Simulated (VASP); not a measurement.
## La2O3 with rev-vdW-DF2: from relaxation to properties

How well does rev-vdW-DF2 reproduce what experiment finds for La2O3? The cell is relaxed first, and properties follow on it. The steps: relaxing cell and atoms (rev-vdW-DF2), single point with fields (rev-vdW-DF2), bands along the symmetry lines (rev-vdW-DF2), density of states (rev-vdW-DF2), core levels (rev-vdW-DF2), vibrations at Γ (rev-vdW-DF2), volume scan with rev-vdW-DF2, fit for rev-vdW-DF2 and total energy, forces and stress (rev-vdW-DF2), changed input. The start is a computed cell from the Materials Project.

Main program and level: VASP 6.6.1; rev-vdW-DF2; plane waves and PAW (La, O).

**What experiment says.**

For La2O3, P-3m1 lanthanum oxide (commercial precursor powder), “Electronic Percolation Threshold of Self-Standing Ag-LaCoO3 Porous Electrodes for Practical Applications” (2019, pmc:6696329) gives, by powder XRD: lattice constant a 0.3937 nm [mixed-phase precursor powder, partly converted to La(OH)3; paper miscalls the phase …]; lattice constant c 0.6132 nm [mixed-phase precursor powder, partly converted to La(OH)3; paper miscalls the phase …].

Most raw output is cut from this account.

### 1. The starting structure

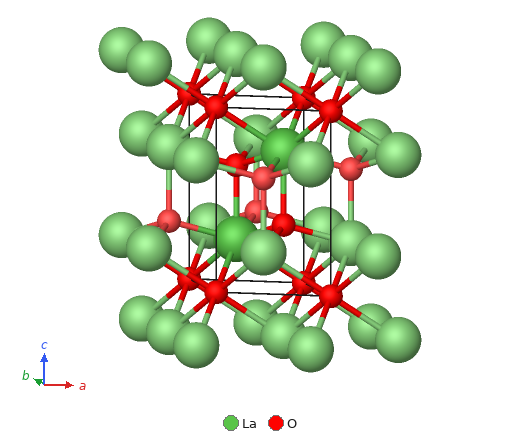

The starting structure, seen slightly off an axis (lanthanum green, oxygen red). Some periodic images of atoms are drawn too.

Coordinates:

```cif
data_structure
_symmetry_space_group_name_H-M 'P 1'
_symmetry_Int_Tables_number 1
_cell_length_a 3.9308
_cell_length_b 3.9308
_cell_length_c 6.1120
_cell_angle_alpha 90.000
_cell_angle_beta 90.000
_cell_angle_gamma 120.000
_cell_volume 81.78
loop_
_atom_site_label
_atom_site_type_symbol
_atom_site_fract_x
_atom_site_fract_y
_atom_site_fract_z
_atom_site_occupancy
La1 La 0.66667 0.33333 0.75376 1
La2 La 0.33333 0.66667 0.24624 1
O3 O 0.66667 0.33333 0.35411 1
O4 O 0.33333 0.66667 0.64589 1
O5 O 0.00000 0.00000 0.00000 1
```

### 2. Relaxing cell and atoms (rev-vdW-DF2)

The start need not lie at this functional's minimum. ISIF = 3 frees volume, shape and positions, and EDIFFG sets the threshold on forces and stress at which the search stops. rev-vdW-DF2 revises the exchange of vdW-DF2 for solids. LUSE_VDW switches on a nonlocal correlation term for dispersion.

The input, INCAR:

```
SYSTEM = La2O3
PREC = Accurate
ENCUT = 520
EDIFF = 1E-06
NELM = 100
ISMEAR = 0
SIGMA = 0.05
LREAL = .FALSE.
ALGO = Normal
GGA = MK
AGGAC = 0
LUSE_VDW = .TRUE.
PARAM1 = 0.1234
PARAM2 = 0.711357
ZAB_VDW = -1.8867
LASPH = .TRUE.
NBANDS = 26
LORBIT = 11
LWAVE = .FALSE.
LCHARG = .FALSE.
KPAR = 4
IBRION = 2
NSW = 60
ISIF = 3
EDIFFG = -0.01
```

The input, POSCAR:

```
La2O3
1.0
    3.9307778780      0.0000000000      0.0000000000
   -1.9653889390      3.4041534990      0.0000000000
    0.0000000000      0.0000000000      6.1119535200
La O
2 3
Direct
    0.6666666700      0.3333333300      0.7537643200
    0.3333333300      0.6666666700      0.2462356800
    0.6666666700      0.3333333300      0.3541093500
    0.3333333300      0.6666666700      0.6458906500
    0.0000000000      0.0000000000      0.0000000000
```

The input, KPOINTS:

```
Automatic mesh
0
Gamma
7 7 4
0 0 0
```

PAW data sets: La and O (PBE family, release 64).

Command:

```console
$ mpirun -np 4 vasp_std
```

Wall time 7.4 min (4 MPI ranks of Intel Xeon Platinum 8559C (Emerald Rapids), shared host); peak memory 1.9 GiB.

The gap is read on the k-mesh alone, so it is an upper bound where the band edges lie off the mesh. The PAW data sets were made with PBE, which is usual practice but a small mismatch for other functionals. The run keeps the 12 symmetry operations of its start, so it cannot find a distortion of lower symmetry.

Relaxation path:

```tsv
step	energy less that of the first step (eV)	largest force (eV/Å)	pressure (GPa)	volume (Å³)
1	0.0000	0.0646	-0.34	81.78
2	-0.0004	0.0382	0.27	81.37
3	-0.0005	0.0457	0.10	81.49
4	-0.0006	0.0166	-0.05	81.51
5	-0.0006	0.0143	-0.02	81.51
6	-0.0006	0.0108	0.00	81.50
7	-0.0006	0.0011	0.05	81.45
```

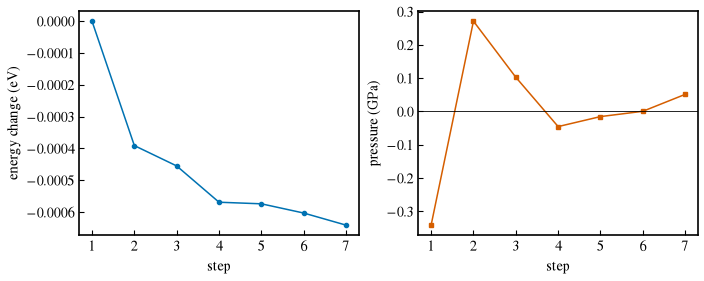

Energy and pressure along the relaxation.

```tsv
conventional cell, symmetrised	before	after	change
a (Å)	3.931	3.928	-0.1 %
b (Å)	3.931	3.928	-0.1 %
c (Å)	6.112	6.096	-0.3 %
volume (Å³/atom)	16.36	16.29	-0.4 %
```

The relaxed structure:

```
La O
1.0
     3.92805    0.00000    0.00000
    -1.96402    3.40179    0.00000
     0.00000    0.00000    6.09575
La O
2 3
Direct
  0.66667 0.33333 0.75462
  0.33333 0.66667 0.24538
  0.66667 0.33333 0.35368
  0.33333 0.66667 0.64632
  0.00000 0.00000 0.00000
```

Numbers from this step:

```
electrons                       : 40
bands                           : 26
irreducible k-points            : 28
symmetry operations             : 12
free energy (TOTEN)             : -34.35 eV
Fermi energy                    : 6.068 eV
pressure                        : 0.05140 GPa
metallic                        : no
valence top at k                : 0.4286, 0, 0.5
conduction bottom at k          : 0.2857, 0.2857, 0
least direct gap at k           : 0.2857, 0.2857, 0
SCF cycles over all ionic steps : 48
gap on the k-mesh               : 3.882 eV
least direct gap on the k-mesh  : 4.036 eV
```

It ends with a largest force of 0.001 eV/Å and a pressure of 0.05 GPa.

### 3. Single point with fields (rev-vdW-DF2)

A single point on the relaxed cell gives a clean self-consistent state, with density, ELF and potential written out.

Edit INCAR of step 2 so:

```diff
@@ -19,7 +19,5 @@
 LWAVE = .FALSE.
-LCHARG = .FALSE.
-KPAR = 4
-IBRION = 2
-NSW = 60
-ISIF = 3
-EDIFFG = -0.01
+LCHARG = .TRUE.
+ISIF = 2
+LELF = .TRUE.
+LVHAR = .TRUE.
```

The input, POSCAR:

```
La2O3
1.0
    3.9280473775      0.0000000000      0.0000000000
   -1.9640236888      3.4017888162      0.0000000000
    0.0000000000      0.0000000000      6.0957531635
La O
2 3
Direct
    0.6666666700      0.3333333300      0.7546212379
    0.3333333300      0.6666666700      0.2453787621
    0.6666666700      0.3333333300      0.3536788706
    0.3333333300      0.6666666700      0.6463211294
    0.0000000000      0.0000000000      0.0000000000
```

KPOINTS is that of step 2.

Command:

```console
$ mpirun -np 4 vasp_std
```

Elapsed: 46 s, on 4 MPI ranks; peak memory 1.1 GiB; 3 min of CPU time.

This step gave:

- SCF cycles: 15
- bands: 28
- Fermi energy: 6.132 eV
- pressure: 0.02556 GPa

Valence electrons inside each PAW sphere by angular momentum. Sphere charges, by row:

```tsv
atom	s (e)	p (e)	d (e)	f (e)	tot (e)
La1	2.01	5.694	0.64	0.244	8.588
La2	2.01	5.694	0.64	0.244	8.588
O3	1.564	3.463	0	0	5.027
O4	1.564	3.463	0	0	5.027
O5	1.55	3.38	0	0	4.93
```

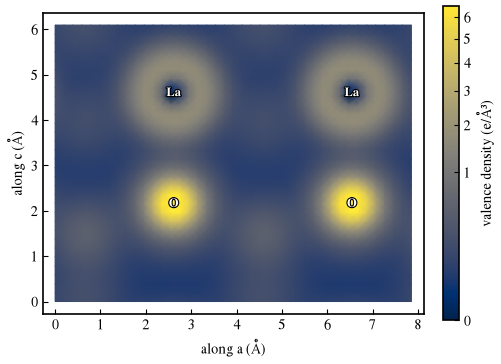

Valence density in the ac plane at fractional y = 0.333, with atoms of La and O within 0.2 Å of it. It is the smooth field of the valence electrons, not physical close to the nuclei. The colour scale is stretched toward low values.

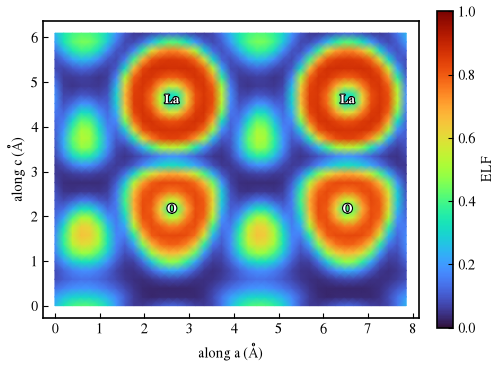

ELF in the ac plane at fractional y = 0.333, with atoms of La and O within 0.2 Å of it. It is the smooth field of the valence electrons, not physical close to the nuclei.

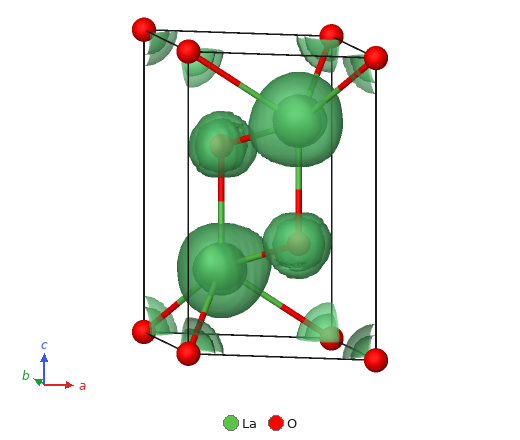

Surface of ELF = 0.82. Bonds to atoms that aren't drawn are left out.

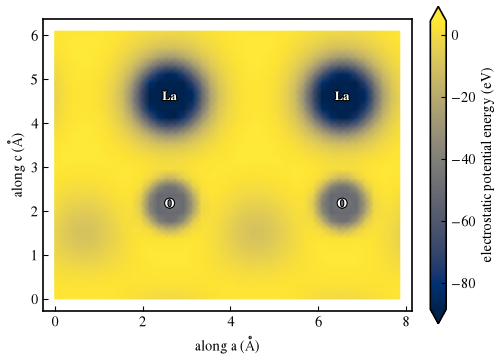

Electrostatic potential energy in the ac plane at fractional y = 0.333, with atoms of La and O within 0.2 Å of it. With pseudopotentials it is smooth inside the atoms' cores, unlike the true potential.

In this run the pressure is 0.03 GPa, small enough to go on.

### 4. Bands along the symmetry lines (rev-vdW-DF2)

Levels along the symmetry lines show where the bands peak and cross; KPOINTS_OPT computes them in the converged potential.

Edit INCAR of step 3 so:

```diff
@@ -16,8 +16,6 @@
 LASPH = .TRUE.
-NBANDS = 26
+NBANDS = 35
 LORBIT = 11
 LWAVE = .FALSE.
-LCHARG = .TRUE.
-ISIF = 2
-LELF = .TRUE.
-LVHAR = .TRUE.
+LCHARG = .FALSE.
+KPAR = 4
```

POSCAR is that of step 3.

KPOINTS is that of step 3.

The input, KPOINTS_OPT:

```
Line mode
16
Line-mode
Reciprocal
  0.00000000   0.00000000   0.00000000 GAMMA
  0.50000000   0.00000000   0.00000000 M

  0.50000000   0.00000000   0.00000000 M
  0.33333333   0.33333333   0.00000000 K

  0.33333333   0.33333333   0.00000000 K
  0.00000000   0.00000000   0.00000000 GAMMA

  0.00000000   0.00000000   0.00000000 GAMMA
  0.00000000   0.00000000   0.50000000 A

  0.00000000   0.00000000   0.50000000 A
  0.50000000   0.00000000   0.50000000 L

  0.50000000   0.00000000   0.50000000 L
  0.33333333   0.33333333   0.50000000 H

  0.33333333   0.33333333   0.50000000 H
  0.00000000   0.00000000   0.50000000 A

  0.50000000   0.00000000   0.50000000 L
  0.50000000   0.00000000   0.00000000 M

  0.33333333   0.33333333   0.00000000 K
  0.33333333   0.33333333   0.50000000 H
```

Command:

```console
$ mpirun -np 4 vasp_std
```

Run time: 3 min. Hardware: 4 MPI ranks; peak memory 1.9 GiB.

Spin-orbit coupling is off here; with elements this heavy it splits and shifts levels by tenths of an eV or more.

This step gave:

| Item | Value |
| --- | --- |
| bands | 35 |
| Fermi energy | 6.170 eV |
| pressure | 0.01939 GPa |
| least gap on mesh and path | 3.803 eV |
| least direct gap on mesh and path | 3.901 eV |
| valence top at k | 0.5, 0, 0.5 |
| conduction bottom at k | 0.3333, 0.3333, 0 |
| least direct gap at k | 0.3333, 0.3333, 0 |

The electronic bands at the labelled points (eV, zero at the valence-band top; v1 is the highest filled band, c1 the lowest empty one):

```tsv
point	v4	v3	v2	v1	c1	c2	c3	c4
Γ	-1.67	-0.39	-0.39	-0.12	4.23	4.58	4.58	5.17
M	-0.71	-0.63	-0.42	-0.29	3.83	4.67	5.16	5.18
K	-0.82	-0.82	-0.79	-0.10	3.80	4.73	4.73	4.98
Γ	-1.67	-0.39	-0.39	-0.12	4.23	4.58	4.58	5.17
A	-0.99	-0.81	-0.29	-0.29	4.64	4.71	4.71	4.95
L	-0.94	-0.71	-0.36	0.00	4.39	4.57	5.05	5.18
H	-0.59	-0.28	-0.28	-0.21	4.20	4.82	4.92	4.92
A	-0.99	-0.81	-0.29	-0.29	4.64	4.71	4.71	4.95
jump to L	-0.94	-0.71	-0.36	0.00	4.39	4.57	5.05	5.18
M	-0.71	-0.63	-0.42	-0.29	3.83	4.67	5.16	5.18
jump to K	-0.82	-0.82	-0.79	-0.10	3.80	4.73	4.73	4.98
H	-0.59	-0.28	-0.28	-0.21	4.20	4.82	4.92	4.92
```

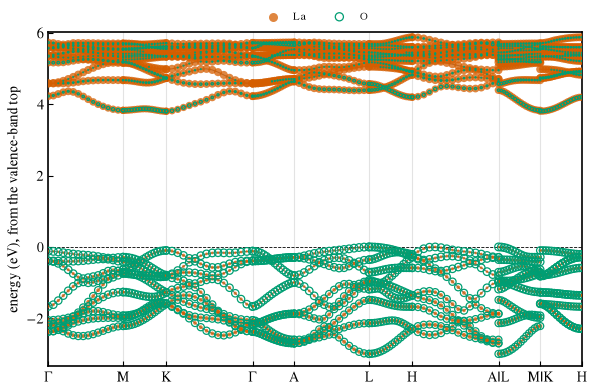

Electronic bands along the path; dots are coloured as in the legend, and their area grows with the weight.

The path lowers the gap by 0.08 eV against the mesh alone, so a band edge lies off the mesh.

### 5. Density of states (rev-vdW-DF2)

Here the states are counted by energy and projected on the atoms. The mesh is finer than in the run before.

Edit INCAR of step 4 so:

```diff
@@ -5,3 +5,3 @@
 NELM = 100
-ISMEAR = 0
+ISMEAR = -5
 SIGMA = 0.05
@@ -21 +21,2 @@
 KPAR = 4
+NEDOS = 2001
```

POSCAR is that of step 4.

The input, KPOINTS:

```
Automatic mesh
0
Gamma
10 10 6
0 0 0
```

Command:

```console
$ mpirun -np 4 vasp_std
```

The job ended after 2.6 min (4 MPI ranks; peak memory 2.3 GiB).

Numbers from this step:

| Quantity | Value |
| --- | --- |
| irreducible k-points | 72 |
| Fermi energy | 5.878 eV |
| pressure | 0.01663 GPa |
| conduction bottom at k | 0.5, 0, 0 |
| least direct gap at k | 0.3, 0.3, 0 |
| gap on the k-mesh | 3.828 eV |
| least direct gap on the k-mesh | 3.969 eV |

The density of states has structure finer than the step of the table below, so its rows give means over 1 eV, whole bins alone (the curve runs from -12.0 to 5.31 eV). Peaks (eV: height): total -2.0: 9.93, -0.6: 13.8, -0.4: 12.1, 4.7: 10.2; O p -2.5: 4.22, -2.0: 5.11, -0.6: 8.31, -0.4: 7.42; La p -11.7: 3.18, -11.5: 3.57, -0.6: 0.504; O s -11.7: 1.14, -11.5: 1.32.

States under -12.0 eV and over 5.3 eV are left out. Density of states against energy, zero at the valence-band top; means over each step; values in states/eV/cell:

```tsv
energy (eV)	total	O p	La f	La p	O s
-11	0.642	0.00165	0.00123	0.435	0.167
-10	0	0	0	0	0
-9	0	0	0	0	0
-8	0	0	0	0	0
-7	0	0	0	0	0
-6	0	0	0	0	0
-5	0	0	0	0	0
-4	0	0	0	0	0
-3	0.781	0.367	0.00780	0.0118	9.7e-4
-2	6.99	3.61	0.109	0.201	0.00846
-1	6.03	3.51	0.179	0.210	0.00945
0	4.23	2.67	0.166	0.172	0.00217
1	0	0	0	0	0
2	0	0	0	0	0
3	0	0	0	0	0
4	1.97	0.158	0.689	0.0112	0.00303
```

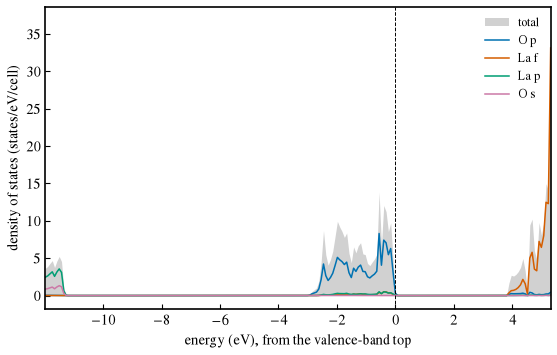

Density of states against energy.

The gap on this mesh is 3.83 eV. In the top eV of the valence band the largest shares in the PAW spheres are O p 62 %. The rest lies in smaller channels or between the spheres.

### 6. Core levels (rev-vdW-DF2)

Core levels shift with the potential at each site, so they tell like atoms on unlike sites apart.

Edit INCAR of step 5 so:

```diff
@@ -5,3 +5,3 @@
 NELM = 100
-ISMEAR = -5
+ISMEAR = 0
 SIGMA = 0.05
@@ -16,3 +16,3 @@
 LASPH = .TRUE.
-NBANDS = 35
+NBANDS = 26
 LORBIT = 11
@@ -21,2 +21,2 @@
 KPAR = 4
-NEDOS = 2001
+ICORELEVEL = 1
```

POSCAR is that of step 5.

The input, KPOINTS:

```
Automatic mesh
0
Gamma
7 7 4
0 0 0
```

Command:

```console
$ mpirun -np 4 vasp_std
```

Elapsed: 1.8 min, on 4 MPI ranks; peak memory 1.9 GiB.

These are scalar-relativistic Kohn-Sham levels of the ground state, with no core hole, so they are not binding energies.

This step gave:

```yaml
bands: 26
irreducible_k_points: 28
fermi_energy: 6.074 eV
pressure: 0.02215 GPa
valence_top_at_k: 0.4286, 0, 0.5
conduction_bottom_at_k: 0.2857, 0.2857, 0
least_direct_gap_at_k: 0.2857, 0.2857, 0
gap_on_the_k_mesh: 3.882 eV
least_direct_gap_on_the_k_mesh: 4.036 eV
```

Kohn-Sham core levels. Core levels, by row:

```tsv
atom	shell	level below the valence-band top (eV)
La1	1s	38731
La1	2s	6156
La1	2p	5516
La1	3s	1308
La1	3p	1104
La1	3d	810.5
La1	4s	255.8
La1	4p	189.4
La1	4d	93.37
La2	1s	38731
La2	2s	6156
La2	2p	5516
La2	3s	1308
La2	3p	1104
La2	3d	810.5
La2	4s	255.8
La2	4p	189.4
La2	4d	93.37
O3	1s	503
O4	1s	503
O5	1s	502.9
```

The O 1s level differs by about 0.1 eV between unlike sites.

### 7. Vibrations at Γ (rev-vdW-DF2)

Zone-centre modes test whether the atoms sit at a minimum within this cell. IBRION = 6 takes the force constants from differences of forces between displaced cells, so the forces must be tight.

Edit INCAR of step 6 so:

```diff
@@ -3,3 +3,3 @@
 ENCUT = 520
-EDIFF = 1E-06
+EDIFF = 1E-08
 NELM = 100
@@ -21,2 +21,6 @@
 KPAR = 4
-ICORELEVEL = 1
+IBRION = 6
+NFREE = 2
+POTIM = 0.015
+ISIF = 2
+NSW = 1
```

POSCAR is that of step 6.

KPOINTS is that of step 6.

Command:

```console
$ mpirun -np 4 vasp_std
```

It took 25 min on 4 MPI ranks; peak memory 2.6 GiB; 1.7 h of CPU time.

The last energy, forces, stress and levels in OUTCAR belong to the last displaced cell, not to the cell of POSCAR.

This step gave:

```
pressure of the cell      : 0.03328 GPa
largest force of the cell : 0.001370 eV/Å
```

Transverse limit, no LO-TO splitting. The modes at Γ (shares of kinetic energy by element, %):

```tsv
mode	frequency (cm⁻¹)	symmetry	La %	O %
1	-0.2	acoustic	85	15
2	-0.2	acoustic	85	15
3	-0.1	acoustic	85	15
4	103.0	Eg	98	2
5	103.0	Eg	98	2
6	189.1	A1g	95	5
7	192.9	Eu	9	91
8	192.9	Eu	9	91
9	195.7	A2u	14	86
10	360.3	Eu	6	94
11	360.3	Eu	6	94
12	388.9	A1g	5	95
13	393.6	Eg	2	98
14	393.6	Eg	2	98
15	435.0	A2u	1	99
```

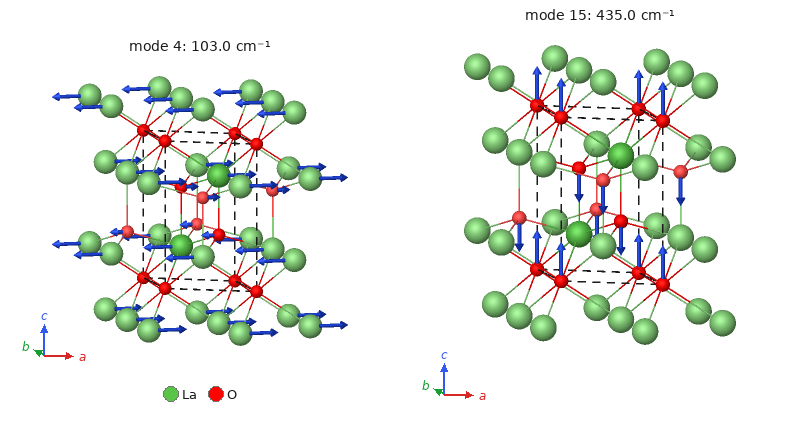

Displacement patterns of modes 4 and 15 at Γ; arrows are exaggerated. Some periodic images of atoms are drawn too.

The three acoustic modes lie within 0.2 cm⁻¹ of zero, and all others are real. By the characters of their eigenvectors the optical modes sort into (cm⁻¹) Raman active: Eg 103, A1g 189, A1g 389, Eg 394; infrared active: Eu 193, A2u 196, Eu 360, A2u 435. With a centre of inversion no mode is active in both.

### 8. Volume scan with rev-vdW-DF2

An equation of state needs energies on both sides of the minimum, all on one mesh and cutoff.

Edit INCAR of step 7 so:

```diff
@@ -3,3 +3,3 @@
 ENCUT = 520
-EDIFF = 1E-08
+EDIFF = 1E-06
 NELM = 100
@@ -21,6 +21,2 @@
 KPAR = 4
-IBRION = 6
-NFREE = 2
-POTIM = 0.015
 ISIF = 2
-NSW = 1
```

Edit POSCAR of step 7 so:

```diff
@@ -2,5 +2,5 @@
 1.0
-    3.9280473775      0.0000000000      0.0000000000
-   -1.9640236888      3.4017888162      0.0000000000
-    0.0000000000      0.0000000000      6.0957531635
+    3.8478606454      0.0000000000      0.0000000000
+   -1.9239303227      3.3323450691      0.0000000000
+    0.0000000000      0.0000000000      5.9713151211
 La O
```

KPOINTS is that of step 7.

Command:

```console
$ mpirun -np 4 vasp_std
```

It took 1.8 min on 4 MPI ranks; peak memory 1.9 GiB.

The scan keeps the cell's shape and the fractional positions fixed.

Numbers from this step:

```
free energy (TOTEN)            : -34.21 eV
Fermi energy                   : 6.761 eV
pressure                       : 9.670 GPa
valence top at k               : 0.2857, 0.2857, 0.5
gap on the k-mesh              : 3.904 eV
least direct gap on the k-mesh : 4.016 eV
```

Force by atom:

```tsv
atom	x (eV/Å)	y (eV/Å)	z (eV/Å)	size
La1	0.000	0.000	0.504	0.504
La2	0.000	0.000	-0.504	0.504
O3	0.000	0.000	0.077	0.077
O4	0.000	0.000	-0.077	0.077
O5	0.000	0.000	0.000	0.000
```

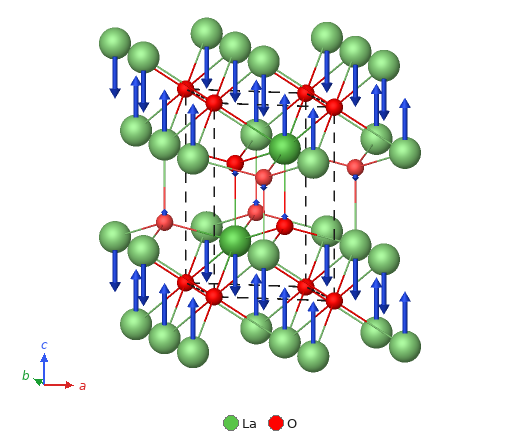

Force as arrows, the longest 0.504 eV/Å. Some periodic images of atoms are drawn too.

The pressure here is 9.67 GPa.

### 9. Volume scan with rev-vdW-DF2 (run 2)

INCAR is that of step 8.

Edit POSCAR of step 8 so:

```diff
@@ -2,5 +2,5 @@
 1.0
-    3.8478606454      0.0000000000      0.0000000000
-   -1.9239303227      3.3323450691      0.0000000000
-    0.0000000000      0.0000000000      5.9713151211
+    3.8749591484      0.0000000000      0.0000000000
+   -1.9374795742      3.3558130611      0.0000000000
+    0.0000000000      0.0000000000      6.0133680216
 La O
```

KPOINTS is that of step 8.

Command:

```console
$ mpirun -np 4 vasp_std
```

The job ended after 1.9 min (4 MPI ranks; peak memory 1.9 GiB; 7.4 min of CPU time).

This step gave:

```
free energy (TOTEN)            : -34.29 eV
Fermi energy                   : 6.507 eV
pressure                       : 6.106 GPa
valence top at k               : 0.4286, 0, 0.5
least direct gap on the k-mesh : 4.028 eV
```

Force by atom:

```tsv
atom	x (eV/Å)	y (eV/Å)	z (eV/Å)	size
La1	0.000	0.000	0.324	0.324
La2	0.000	0.000	-0.324	0.324
O3	0.000	0.000	0.050	0.050
O4	0.000	0.000	-0.050	0.050
O5	0.000	0.000	0.000	0.000
```

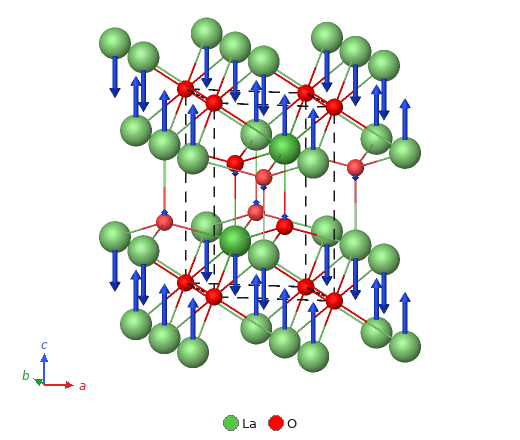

Force as arrows, the longest 0.324 eV/Å. Some periodic images of atoms are drawn too.

The pressure falls from 9.67 to 6.11 GPa.

### 10. Volume scan with rev-vdW-DF2 (run 3)

INCAR is that of step 9.

Edit POSCAR of step 9 so:

```diff
@@ -2,5 +2,5 @@
 1.0
-    3.8749591484      0.0000000000      0.0000000000
-   -1.9374795742      3.3558130611      0.0000000000
-    0.0000000000      0.0000000000      6.0133680216
+    3.9016838491      0.0000000000      0.0000000000
+   -1.9508419246      3.3789573308      0.0000000000
+    0.0000000000      0.0000000000      6.0548408357
 La O
```

KPOINTS is that of step 9.

Command:

```console
$ mpirun -np 4 vasp_std
```

Wall time 1.8 min (4 MPI ranks); peak memory 1.9 GiB; 7.1 min of CPU time.

The pressure falls from 6.11 to 2.90 GPa.

The run ends at a pressure of 2.90 GPa, with forces up to 0.16 eV/Å.

[end of part 1 of 2]

[Lines on the potential files, build, host, timing and source positions are cut from VASP's logs without a mark.]

[Logs are printed without paths, hosts, clocks, repeated set-up lines and the standing remarks that a program may print on its own settings, such as how far it seeks lower states.]

[Hosts, paths, dates, database ids (printed as entryN), source tags and the programs' standing remarks are cut or masked in the printed files.]

[A measured line is paired with the nearest computed mode of its activity, which favours agreement.]

[In band tables of VASP the shares of atoms and orbitals are scaled to a sum of 1 inside the atoms' spheres.]
